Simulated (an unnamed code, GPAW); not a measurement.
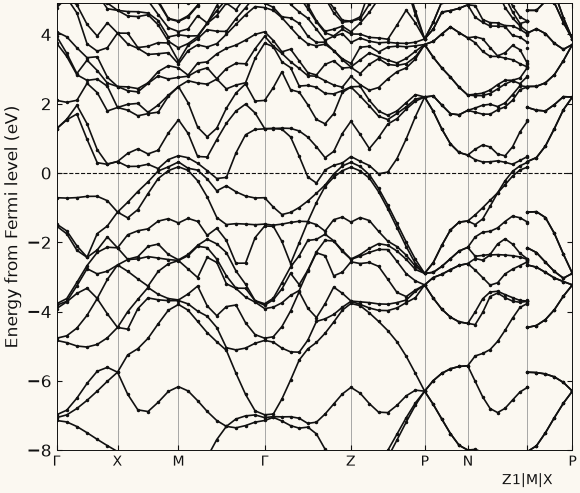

Band structure. Energies are counted from the Fermi level.

Which system does the plot belong to?
A. Ge, space group Ibca (No. 73), 8 atoms in the primitive cell (a = 5.96 Å, b = 5.96 Å, c = 5.96 Å, α = 108.39°, β = 108.39°, γ = 111.66°); PBEsol
B. Ta3AsAu2O13, space group P-6 (No. 174), 19 atoms in the cell (a = 5.452 Å, c = 9.579 Å (hexagonal axes)); PBE
C. MoGe2, space group I4/mmm (No. 139), 3 atoms in the primitive cell, strain z fixed volume of 0.04 (a = 3.256 Å, c = 8.514 Å (tetragonal axes)); PBEsol

A. A metal: bands cross the Fermi level along this path. At P the nearest levels lie 2.90 eV below and 2.19 eV above the Fermi level.

Method: PBEsol, PAW data sets generated in the run's folder for this functional, no spin polarisation, no spin-orbit coupling, 5×5×5 k mesh, 600 eV cutoff, Fermi-Dirac smearing of 0.05 eV (GPAW).

The bands overlap only a little at an even electron count, and semilocal functionals can close small gaps, so the real material need not be a metal. The k mesh is thin for a metal, so its Fermi level is uncertain. The cell is under a strain of −4 % (uniaxial z). Bands are joined in order of energy, so crossings between the computed points show as kinks or gaps. In reduced coordinates of the cell that was run, X is (0, 0, 0.5), M is (−0.5, 0.5, 0.5), Z is (0.48, 0.48, −0.48), P is (0.25, 0.25, 0.25), N is (0, 0.5, 0) and Z1 is (−0.48, 0.52, 0.48).

Wall time of the runs: PBEsol band structure in the unnamed code (3 atoms), 39 s on 2 threads of Arm Neoverse V2; PBE band structure in the unnamed code (19 atoms), 2.7 min on 8 threads of Intel Xeon 6975P-C (Granite Rapids). The times give a sense of scale, and aren't a controlled comparison. The hosts were shared with other jobs. One program was a development build of the unnamed code.
